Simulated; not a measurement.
# SiNF (triplet): PBE, r2SCAN, PBE0, B3LYP, wB97X-V over vertical spin and charge gaps and displaced geometries, cc-pVDZ

Aim: run SiNF (triplet) with these functionals over vertical spin and charge gaps and displaced geometries, and hold them against the top wave-function level at the same points.

The runs use an electronic-structure code, Gaussian basis; cc-pVDZ, all electrons in the functionals.

The runs, in order: PBE, r2SCAN, PBE0, B3LYP, wB97X-V, at charge 0, triplet; charge 0, singlet; charge 0, quintet; charge 1, doublet; charge 1, quartet; displaced geometry v1; displaced geometry v2 (not every functional at every point).

33 further runs of the same task are left out: 5 for a known fault of the program, 13 that didn't finish, 15 set aside as unsound or not needed.

### Step 1. The system

The geometry is a PBE0/def2-TZVP stationary point (not a proven minimum).

3 atoms, charge 0, spin multiplicity 3.

Atoms are counted from 1 here; the program's logs count them from 0.

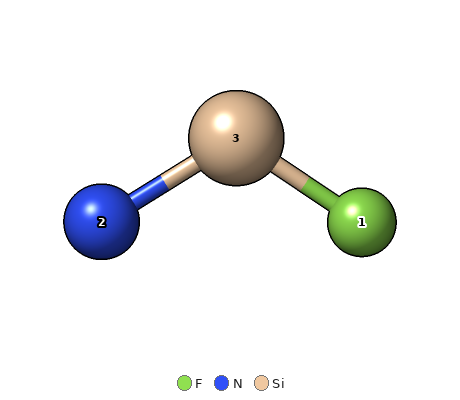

The structure; fluorine green, nitrogen blue, silicon light orange; atoms are numbered from 1 in the order of the file.

No dispersion term is added; wB97X-V holds VV10 nonlocal correlation. B3LYP takes the VWN-RPA correlation.

The geometry shown and the zero of energy belong to the point charge 0, triplet. The yardstick, UCCSD(T), and other wave-function levels (R restricted, U unrestricted, valence and pair active spaces) come from earlier runs.

### Step 2. PBE, charge 0, triplet

File in.yaml:

```yaml
crystal:
  periodic: [false, false, false]
  atoms:
    - {symbol: F, position_ang: [0.000000, 0.363379, 1.250957]}
    - {symbol: N, position_ang: [0.000000, 0.458595, -1.488424]}
    - {symbol: Si, position_ang: [0.000000, -0.474516, -0.103907]}
basis:
  gaussian: {orbitals: cc-pVDZ}
magnetization: {spin_polarized: true, initial_magnetization: 2}
hamiltonian: {xc: {name: PBE}}
output: {orbitals: {seedname: orbitals}}
```

Command:

```sh
$ dft run in.yaml --threads 1 --pin off --events-out ev --progress --plain --max-ram 2393MiB
```

What it wrote, cut to the lines that bear on the results:

```text
Functional definition: PBE
  name "PBE"
  cite "Perdew, Burke & Ernzerhof, Phys. Rev. Lett. 77, 3865 (1996) doi:10.1103/PhysRevLett.77.3865"
  parent pbe
[...]
572 factors; their error is unknown
[...]
mean field -12073.35039449 eV, -443.6874433868 hartree, gradient 7.7e-6 eV, S^2 2.008922; 5 other end points of the search recorded, 0 dependent functions left out
reference -12073.35041790 eV, -443.6874442471 hartree; 16, 14 occupied and 30, 32 virtual orbitals, 572 factors
Total energy: -12073.35041790 eV, -443.6874442471 hartree
```

Wall time 3.2 s (1 thread of Arm Neoverse V1, shared host).

From the report: ⟨S²⟩ of the determinant 2.009 (pure triplet: 2.00).

### Step 3. PBE, charge 0, singlet

in.yaml, as its differences from that of step 2:

```diff
@@ -8,3 +8,3 @@
   gaussian: {orbitals: cc-pVDZ}
-magnetization: {spin_polarized: true, initial_magnetization: 2}
+magnetization: {spin_polarized: true, initial_magnetization: 0}
 hamiltonian: {xc: {name: PBE}}
```

The command is unchanged.

What it wrote, cut to the lines that bear on the results:

```text
Functional definition: PBE
  name "PBE"
  cite "Perdew, Burke & Ernzerhof, Phys. Rev. Lett. 77, 3865 (1996) doi:10.1103/PhysRevLett.77.3865"
  parent pbe
[...]
572 factors; their error is unknown
[...]
mean field -12073.40185502 eV, -443.6893345261 hartree, gradient 2.1e-5 eV, S^2 0.779350; 13 other end points of the search recorded, 0 dependent functions left out
reference -12073.40187841 eV, -443.6893353860 hartree; 15, 15 occupied and 31, 31 virtual orbitals, 572 factors
Total energy: -12073.40187841 eV, -443.6893353860 hartree
```

Run time: 7.5 s. Hardware: 1 thread of Arm Neoverse V1, shared host.

From the report: ⟨S²⟩ of the determinant 0.779 (pure singlet: 0.00). The determinant is far from a pure spin state, so its energy mixes those of several spin states (harmless only where they are near-degenerate, as at dissociation).

From charge 0, triplet: -5.0 kJ/mol.

### Step 4. PBE, charge 0, quintet

in.yaml, as its differences from that of step 3:

```diff
@@ -8,3 +8,3 @@
   gaussian: {orbitals: cc-pVDZ}
-magnetization: {spin_polarized: true, initial_magnetization: 0}
+magnetization: {spin_polarized: true, initial_magnetization: 4}
 hamiltonian: {xc: {name: PBE}}
```

Same command.

What it wrote, cut to the lines that bear on the results:

```text
Functional definition: PBE
  name "PBE"
  cite "Perdew, Burke & Ernzerhof, Phys. Rev. Lett. 77, 3865 (1996) doi:10.1103/PhysRevLett.77.3865"
  parent pbe
[...]
572 factors; their error is unknown
[...]
mean field -12070.00590275 eV, -443.5645355821 hartree, gradient 2.2e-5 eV, S^2 6.003890; 0 other end points of the search recorded, 0 dependent functions left out
reference -12070.00592883 eV, -443.5645365405 hartree; 17, 13 occupied and 29, 33 virtual orbitals, 572 factors
Total energy: -12070.00592883 eV, -443.5645365405 hartree
```

Wall time 1 s (1 thread of Arm Neoverse V1, shared host).

From the report: ⟨S²⟩ of the determinant 6.004 (pure quintet: 6.00).

From charge 0, triplet: +322.7 kJ/mol.

### Step 5. PBE, charge 1, doublet

in.yaml, as its differences from that of step 4:

```diff
@@ -8,3 +8,4 @@
   gaussian: {orbitals: cc-pVDZ}
-magnetization: {spin_polarized: true, initial_magnetization: 4}
+total_charge: 1
+magnetization: {spin_polarized: true, initial_magnetization: 1}
 hamiltonian: {xc: {name: PBE}}
```

Launched as before.

What it wrote, cut to the lines that bear on the results:

```text
Functional definition: PBE
  name "PBE"
  cite "Perdew, Burke & Ernzerhof, Phys. Rev. Lett. 77, 3865 (1996) doi:10.1103/PhysRevLett.77.3865"
  parent pbe
[...]
572 factors; their error is unknown
[...]
mean field -12063.19388111 eV, -443.3141984042 hartree, gradient 8.3e-6 eV, S^2 1.369231; 19 other end points of the search recorded, 0 dependent functions left out
reference -12063.19390461 eV, -443.3141992679 hartree; 15, 14 occupied and 31, 32 virtual orbitals, 572 factors
Total energy: -12063.19390461 eV, -443.3141992679 hartree
```

Wall time 16 s (1 thread of Arm Neoverse V1, shared host).

From the report: ⟨S²⟩ of the determinant 1.369 (pure doublet: 0.75). The determinant is far from a pure spin state, so its energy mixes those of several spin states (harmless only where they are near-degenerate, as at dissociation).

From charge 0, triplet: +980.0 kJ/mol.

### Step 6. PBE, charge 1, quartet

in.yaml, as its differences from that of step 5:

```diff
@@ -9,3 +9,3 @@
 total_charge: 1
-magnetization: {spin_polarized: true, initial_magnetization: 1}
+magnetization: {spin_polarized: true, initial_magnetization: 3}
 hamiltonian: {xc: {name: PBE}}
```

Launched as before.

What it wrote, cut to the lines that bear on the results:

```text
Functional definition: PBE
  name "PBE"
  cite "Perdew, Burke & Ernzerhof, Phys. Rev. Lett. 77, 3865 (1996) doi:10.1103/PhysRevLett.77.3865"
  parent pbe
[...]
572 factors; their error is unknown
[...]
mean field -12063.14013434 eV, -443.3122232471 hartree, gradient 3.8e-5 eV, S^2 3.754040; 0 other end points of the search recorded, 0 dependent functions left out
reference -12063.14015774 eV, -443.3122241068 hartree; 16, 13 occupied and 30, 33 virtual orbitals, 572 factors
Total energy: -12063.14015774 eV, -443.3122241068 hartree
```

Wall time 1.1 s (1 thread of Arm Neoverse V1, shared host).

From the report: ⟨S²⟩ of the determinant 3.754 (pure quartet: 3.75).

From charge 0, triplet: +985.1 kJ/mol.

### Step 7. PBE, displaced geometry v1

File in.yaml:

```yaml
crystal:
  periodic: [false, false, false]
  atoms:
    - {symbol: F, position_ang: [-0.021477, 0.347234, 1.278232]}
    - {symbol: N, position_ang: [-0.022310, 0.426308, -1.472302]}
    - {symbol: Si, position_ang: [0.025654, -0.447493, -0.130398]}
basis:
  gaussian: {orbitals: cc-pVDZ}
magnetization: {spin_polarized: true, initial_magnetization: 2}
hamiltonian: {xc: {name: PBE}}
output: {orbitals: {seedname: orbitals}}
```

Same command.

What it wrote, cut to the lines that bear on the results:

```text
Functional definition: PBE
  name "PBE"
  cite "Perdew, Burke & Ernzerhof, Phys. Rev. Lett. 77, 3865 (1996) doi:10.1103/PhysRevLett.77.3865"
  parent pbe
[...]
572 factors; their error is unknown
[...]
mean field -12073.22891989 eV, -443.6829792776 hartree, gradient 1.7e-5 eV, S^2 2.006373; 4 other end points of the search recorded, 0 dependent functions left out
reference -12073.22894334 eV, -443.6829801394 hartree; 16, 14 occupied and 30, 32 virtual orbitals, 572 factors
Total energy: -12073.22894334 eV, -443.6829801394 hartree
```

Run time: 2.3 s. Hardware: 1 thread of Arm Neoverse V1, shared host.

From the report: ⟨S²⟩ of the determinant 2.006 (pure triplet: 2.00).

From charge 0, triplet: +11.7 kJ/mol.

### Step 8. PBE, displaced geometry v2

File in.yaml:

```yaml
crystal:
  periodic: [false, false, false]
  atoms:
    - {symbol: F, position_ang: [0.078375, 0.372516, 1.246730]}
    - {symbol: N, position_ang: [-0.086499, 0.476105, -1.481058]}
    - {symbol: Si, position_ang: [-0.009878, -0.489429, -0.104721]}
basis:
  gaussian: {orbitals: cc-pVDZ}
magnetization: {spin_polarized: true, initial_magnetization: 2}
hamiltonian: {xc: {name: PBE}}
output: {orbitals: {seedname: orbitals}}
```

The command is unchanged.

What it wrote, cut to the lines that bear on the results:

```text
Functional definition: PBE
  name "PBE"
  cite "Perdew, Burke & Ernzerhof, Phys. Rev. Lett. 77, 3865 (1996) doi:10.1103/PhysRevLett.77.3865"
  parent pbe
[...]
572 factors; their error is unknown
[...]
mean field -12073.39294799 eV, -443.6890071989 hartree, gradient 8.1e-6 eV, S^2 2.009853; 5 other end points of the search recorded, 0 dependent functions left out
reference -12073.39297141 eV, -443.6890080597 hartree; 16, 14 occupied and 30, 32 virtual orbitals, 572 factors
Total energy: -12073.39297141 eV, -443.6890080597 hartree
```

Wall time 3.2 s (1 thread of Arm Neoverse V1, shared host).

From the report: ⟨S²⟩ of the determinant 2.010 (pure triplet: 2.00).

From charge 0, triplet: -4.1 kJ/mol.

### Step 9. r2SCAN, charge 0, triplet

File in.yaml:

```yaml
crystal:
  periodic: [false, false, false]
  atoms:
    - {symbol: F, position_ang: [0.000000, 0.363379, 1.250957]}
    - {symbol: N, position_ang: [0.000000, 0.458595, -1.488424]}
    - {symbol: Si, position_ang: [0.000000, -0.474516, -0.103907]}
basis:
  gaussian: {orbitals: cc-pVDZ}
magnetization: {spin_polarized: true, initial_magnetization: 2}
hamiltonian: {xc: {name: r2SCAN}}
output: {forces: true}
```

Same command.

What it wrote:

```text
Functional definition: r2SCAN
  name "r2SCAN"
  cite "Furness, Kaplan, Ning, Perdew & Sun, J. Phys. Chem. Lett. 11, 8208 (2020) doi:10.1021/acs.jpclett.0c02405"
  cite "Furness, Kaplan, Ning, Perdew & Sun, J. Phys. Chem. Lett. 11, 9248 (2020) doi:10.1021/acs.jpclett.0c03077"
  parent r2scan
  parameter k0 = 0.174
  parameter k1 = 0.065
  parameter a1 = 4.9479
  exchange = r2scan_x(k0 = k0, k1 = k1, a1 = a1)
  correlation = r2scan_c
572 factors; their error is unknown
mean field evaluation 1: about -12072.3674 eV, gradient 3.6e1 eV
mean field evaluation 2: about -12011.7678 eV, gradient 9.1e1 eV
mean field evaluation 4: about -12078.3062 eV, gradient 1.4e1 eV
mean field evaluation 8: about -12079.0341 eV, gradient 1.0e-1 eV
mean field evaluation 16: about -12079.0169 eV, gradient 2.1e-3 eV
mean field evaluation 32: about -12078.6890 eV, gradient 6.5e-1 eV
mean field -12079.01692114 eV, -443.8956844003 hartree, gradient 1.4e-5 eV, S^2 2.021227; 4 other end points of the search recorded, 0 dependent functions left out
the calculation of the forces begins
reference -12079.01692880 eV, -443.8956846817 hartree; 16, 14 occupied and 30, 32 virtual orbitals, 572 factors
Total energy: -12079.01692880 eV, -443.8956846817 hartree
Atom 0 at     0.000000     0.363379     1.250957 Å, force     0.000000     1.104541     1.696272 eV/Å
Atom 1 at     0.000000     0.458595    -1.488424 Å, force     0.000000     0.514143    -0.682269 eV/Å
Atom 2 at     0.000000    -0.474516    -0.103907 Å, force    -0.000000    -1.618685    -1.014003 eV/Å
Dipole moment:    -0.000000    -0.363080     0.179188 e Å
```

Wall time 8 s (1 thread of Arm Neoverse V1, shared host).

From the report: ⟨S²⟩ of the determinant 2.021 (pure triplet: 2.00).

### Step 10. r2SCAN, charge 0, singlet

in.yaml, as its differences from that of step 9:

```diff
@@ -8,4 +8,3 @@
   gaussian: {orbitals: cc-pVDZ}
-magnetization: {spin_polarized: true, initial_magnetization: 2}
+magnetization: {spin_polarized: true, initial_magnetization: 0}
 hamiltonian: {xc: {name: r2SCAN}}
-output: {forces: true}
```

Same command.

What it wrote, cut to the lines that bear on the results:

```text
Functional definition: r2SCAN
  name "r2SCAN"
  cite "Furness, Kaplan, Ning, Perdew & Sun, J. Phys. Chem. Lett. 11, 8208 (2020) doi:10.1021/acs.jpclett.0c02405"
  cite "Furness, Kaplan, Ning, Perdew & Sun, J. Phys. Chem. Lett. 11, 9248 (2020) doi:10.1021/acs.jpclett.0c03077"
  parent r2scan
[...]
572 factors; their error is unknown
[...]
mean field -12079.02535986 eV, -443.8959945172 hartree, gradient 2.5e-5 eV, S^2 0.873970; 7 other end points of the search recorded, 0 dependent functions left out
reference -12079.02536759 eV, -443.8959948014 hartree; 15, 15 occupied and 31, 31 virtual orbitals, 572 factors
Total energy: -12079.02536759 eV, -443.8959948014 hartree
```

Wall time 11 s (1 thread of Arm Neoverse V1, shared host).

From the report: ⟨S²⟩ of the determinant 0.874 (pure singlet: 0.00). The determinant is far from a pure spin state, so its energy mixes those of several spin states (harmless only where they are near-degenerate, as at dissociation).

From charge 0, triplet: -0.8 kJ/mol.

### Step 11. r2SCAN, charge 0, quintet

in.yaml, as its differences from that of step 10:

```diff
@@ -8,3 +8,4 @@
   gaussian: {orbitals: cc-pVDZ}
-magnetization: {spin_polarized: true, initial_magnetization: 0}
+magnetization: {spin_polarized: true, initial_magnetization: 4}
 hamiltonian: {xc: {name: r2SCAN}}
+output: {forces: true}
```

Same command.

What it wrote:

```text
Functional definition: r2SCAN
  name "r2SCAN"
  cite "Furness, Kaplan, Ning, Perdew & Sun, J. Phys. Chem. Lett. 11, 8208 (2020) doi:10.1021/acs.jpclett.0c02405"
  cite "Furness, Kaplan, Ning, Perdew & Sun, J. Phys. Chem. Lett. 11, 9248 (2020) doi:10.1021/acs.jpclett.0c03077"
  parent r2scan
  parameter k0 = 0.174
  parameter k1 = 0.065
  parameter a1 = 4.9479
  exchange = r2scan_x(k0 = k0, k1 = k1, a1 = a1)
  correlation = r2scan_c
572 factors; their error is unknown
mean field evaluation 1: about -12074.3862 eV, gradient 2.1e1 eV
mean field evaluation 2: about -12071.3343 eV, gradient 3.5e1 eV
mean field evaluation 4: about -12075.9459 eV, gradient 2.6e0 eV
mean field evaluation 8: about -12075.9616 eV, gradient 3.3e-2 eV
mean field evaluation 16: about -12075.9616 eV, gradient 2.4e-5 eV
mean field -12075.96156365 eV, -443.7834020833 hartree, gradient 2.4e-5 eV, S^2 6.008225; 0 other end points of the search recorded, 0 dependent functions left out
the calculation of the forces begins
reference -12075.96157249 eV, -443.7834024084 hartree; 17, 13 occupied and 29, 33 virtual orbitals, 572 factors
Total energy: -12075.96157249 eV, -443.7834024084 hartree
Atom 0 at     0.000000     0.363379     1.250957 Å, force    -0.000000     1.557734     1.929713 eV/Å
Atom 1 at     0.000000     0.458595    -1.488424 Å, force     0.000000     3.987191    -5.387044 eV/Å
Atom 2 at     0.000000    -0.474516    -0.103907 Å, force     0.000000    -5.544925     3.457331 eV/Å
Dipole moment:    -0.000000    -0.182285    -0.137329 e Å
```

Run time: 3.3 s. Hardware: 1 thread of Arm Neoverse V1, shared host.

From the report: ⟨S²⟩ of the determinant 6.008 (pure quintet: 6.00).

From charge 0, triplet: +294.8 kJ/mol.

### Step 12. r2SCAN, charge 1, doublet

in.yaml, as its differences from that of step 11:

```diff
@@ -8,4 +8,4 @@
   gaussian: {orbitals: cc-pVDZ}
-magnetization: {spin_polarized: true, initial_magnetization: 4}
+total_charge: 1
+magnetization: {spin_polarized: true, initial_magnetization: 1}
 hamiltonian: {xc: {name: r2SCAN}}
-output: {forces: true}
```

The command is unchanged.

What it wrote, cut to the lines that bear on the results:

```text
Functional definition: r2SCAN
  name "r2SCAN"
  cite "Furness, Kaplan, Ning, Perdew & Sun, J. Phys. Chem. Lett. 11, 8208 (2020) doi:10.1021/acs.jpclett.0c02405"
  cite "Furness, Kaplan, Ning, Perdew & Sun, J. Phys. Chem. Lett. 11, 9248 (2020) doi:10.1021/acs.jpclett.0c03077"
  parent r2scan
[...]
572 factors; their error is unknown
[...]
mean field -12068.81444760 eV, -443.5207504130 hartree, gradient 7.0e-6 eV, S^2 1.558574; 13 other end points of the search recorded, 0 dependent functions left out
reference -12068.81445539 eV, -443.5207506994 hartree; 15, 14 occupied and 31, 32 virtual orbitals, 572 factors
Total energy: -12068.81445539 eV, -443.5207506994 hartree
```

Run time: 30 s. Hardware: 1 thread of Arm Neoverse V1, shared host.

From the report: ⟨S²⟩ of the determinant 1.559 (pure doublet: 0.75). The determinant is far from a pure spin state, so its energy mixes those of several spin states (harmless only where they are near-degenerate, as at dissociation).

From charge 0, triplet: +984.4 kJ/mol.

### Step 13. r2SCAN, charge 1, quartet

in.yaml, as its differences from that of step 12:

```diff
@@ -9,3 +9,3 @@
 total_charge: 1
-magnetization: {spin_polarized: true, initial_magnetization: 1}
+magnetization: {spin_polarized: true, initial_magnetization: 3}
 hamiltonian: {xc: {name: r2SCAN}}
```

Same command.

What it wrote, cut to the lines that bear on the results:

```text
Functional definition: r2SCAN
  name "r2SCAN"
  cite "Furness, Kaplan, Ning, Perdew & Sun, J. Phys. Chem. Lett. 11, 8208 (2020) doi:10.1021/acs.jpclett.0c02405"
  cite "Furness, Kaplan, Ning, Perdew & Sun, J. Phys. Chem. Lett. 11, 9248 (2020) doi:10.1021/acs.jpclett.0c03077"
  parent r2scan
[...]
572 factors; their error is unknown
[...]
mean field -12068.84256826 eV, -443.5217838283 hartree, gradient 3.5e-5 eV, S^2 3.758905; 1 other end points of the search recorded, 0 dependent functions left out
reference -12068.84257595 eV, -443.5217841109 hartree; 16, 13 occupied and 30, 33 virtual orbitals, 572 factors
Total energy: -12068.84257595 eV, -443.5217841109 hartree
```

Run time: 3.1 s. Hardware: 1 thread of Arm Neoverse V1, shared host.

From the report: ⟨S²⟩ of the determinant 3.759 (pure quartet: 3.75).

From charge 0, triplet: +981.7 kJ/mol.

### Step 14. r2SCAN, displaced geometry v1

File in.yaml:

```yaml
crystal:
  periodic: [false, false, false]
  atoms:
    - {symbol: F, position_ang: [-0.021477, 0.347234, 1.278232]}
    - {symbol: N, position_ang: [-0.022310, 0.426308, -1.472302]}
    - {symbol: Si, position_ang: [0.025654, -0.447493, -0.130398]}
basis:
  gaussian: {orbitals: cc-pVDZ}
magnetization: {spin_polarized: true, initial_magnetization: 2}
hamiltonian: {xc: {name: r2SCAN}}
output: {forces: true}
```

Launched as before.

What it wrote:

```text
Functional definition: r2SCAN
  name "r2SCAN"
  cite "Furness, Kaplan, Ning, Perdew & Sun, J. Phys. Chem. Lett. 11, 8208 (2020) doi:10.1021/acs.jpclett.0c02405"
  cite "Furness, Kaplan, Ning, Perdew & Sun, J. Phys. Chem. Lett. 11, 9248 (2020) doi:10.1021/acs.jpclett.0c03077"
  parent r2scan
  parameter k0 = 0.174
  parameter k1 = 0.065
  parameter a1 = 4.9479
  exchange = r2scan_x(k0 = k0, k1 = k1, a1 = a1)
  correlation = r2scan_c
572 factors; their error is unknown
mean field evaluation 1: about -12072.3101 eV, gradient 3.7e1 eV
mean field evaluation 2: about -12017.1126 eV, gradient 8.9e1 eV
mean field evaluation 4: about -12078.3224 eV, gradient 1.3e1 eV
mean field evaluation 8: about -12078.9248 eV, gradient 8.9e-2 eV
mean field evaluation 16: about -12078.9093 eV, gradient 6.3e-4 eV
mean field evaluation 32: about -12078.4928 eV, gradient 1.2e-1 eV
mean field -12078.90929071 eV, -443.8917290549 hartree, gradient 1.6e-6 eV, S^2 2.014067; 4 other end points of the search recorded, 0 dependent functions left out
the calculation of the forces begins
reference -12078.90929839 eV, -443.8917293371 hartree; 16, 14 occupied and 30, 32 virtual orbitals, 572 factors
Total energy: -12078.90929839 eV, -443.8917293371 hartree
Atom 0 at    -0.021477     0.347234     1.278232 Å, force    -0.038393     0.654002     0.864864 eV/Å
Atom 1 at    -0.022310     0.426308    -1.472302 Å, force    -0.108283     1.966184    -2.751786 eV/Å
Atom 2 at     0.025654    -0.447493    -0.130398 Å, force     0.146676    -2.620186     1.886922 eV/Å
Dipole moment:     0.020248    -0.359192     0.153553 e Å
```

Wall time 7.5 s (1 thread of Arm Neoverse V1, shared host).

From the report: ⟨S²⟩ of the determinant 2.014 (pure triplet: 2.00).

From charge 0, triplet: +10.4 kJ/mol.

### Step 15. r2SCAN, displaced geometry v2

File in.yaml:

```yaml
crystal:
  periodic: [false, false, false]
  atoms:
    - {symbol: F, position_ang: [0.078375, 0.372516, 1.246730]}
    - {symbol: N, position_ang: [-0.086499, 0.476105, -1.481058]}
    - {symbol: Si, position_ang: [-0.009878, -0.489429, -0.104721]}
basis:
  gaussian: {orbitals: cc-pVDZ}
magnetization: {spin_polarized: true, initial_magnetization: 2}
hamiltonian: {xc: {name: r2SCAN}}
output: {forces: true}
```

Launched as before.

What it wrote:

```text
Functional definition: r2SCAN
  name "r2SCAN"
  cite "Furness, Kaplan, Ning, Perdew & Sun, J. Phys. Chem. Lett. 11, 8208 (2020) doi:10.1021/acs.jpclett.0c02405"
  cite "Furness, Kaplan, Ning, Perdew & Sun, J. Phys. Chem. Lett. 11, 9248 (2020) doi:10.1021/acs.jpclett.0c03077"
  parent r2scan
  parameter k0 = 0.174
  parameter k1 = 0.065
  parameter a1 = 4.9479
  exchange = r2scan_x(k0 = k0, k1 = k1, a1 = a1)
  correlation = r2scan_c
572 factors; their error is unknown
mean field evaluation 1: about -12072.3357 eV, gradient 3.6e1 eV
mean field evaluation 2: about -12009.7783 eV, gradient 9.2e1 eV
mean field evaluation 4: about -12078.2687 eV, gradient 1.4e1 eV
mean field evaluation 8: about -12079.0660 eV, gradient 1.1e-1 eV
mean field evaluation 16: about -12079.0487 eV, gradient 2.2e-3 eV
mean field evaluation 32: about -12078.7348 eV, gradient 6.4e-1 eV
mean field -12079.04868849 eV, -443.8968518286 hartree, gradient 1.5e-5 eV, S^2 2.023880; 4 other end points of the search recorded, 0 dependent functions left out
the calculation of the forces begins
reference -12079.04869611 eV, -443.8968521089 hartree; 16, 14 occupied and 30, 32 virtual orbitals, 572 factors
Total energy: -12079.04869611 eV, -443.8968521089 hartree
Atom 0 at     0.078375     0.372516     1.246730 Å, force     0.085603     0.827414     1.311897 eV/Å
Atom 1 at    -0.086499     0.476105    -1.481058 Å, force    -0.021499     0.260952    -0.384999 eV/Å
Atom 2 at    -0.009878    -0.489429    -0.104721 Å, force    -0.064104    -1.088366    -0.926898 eV/Å
Dipole moment:     0.007162    -0.377499     0.162673 e Å
```

It took 7 s on 1 thread of Arm Neoverse V1, shared host.

From the report: ⟨S²⟩ of the determinant 2.024 (pure triplet: 2.00).

From charge 0, triplet: -3.1 kJ/mol.

(Continued in part 2 of 3.)
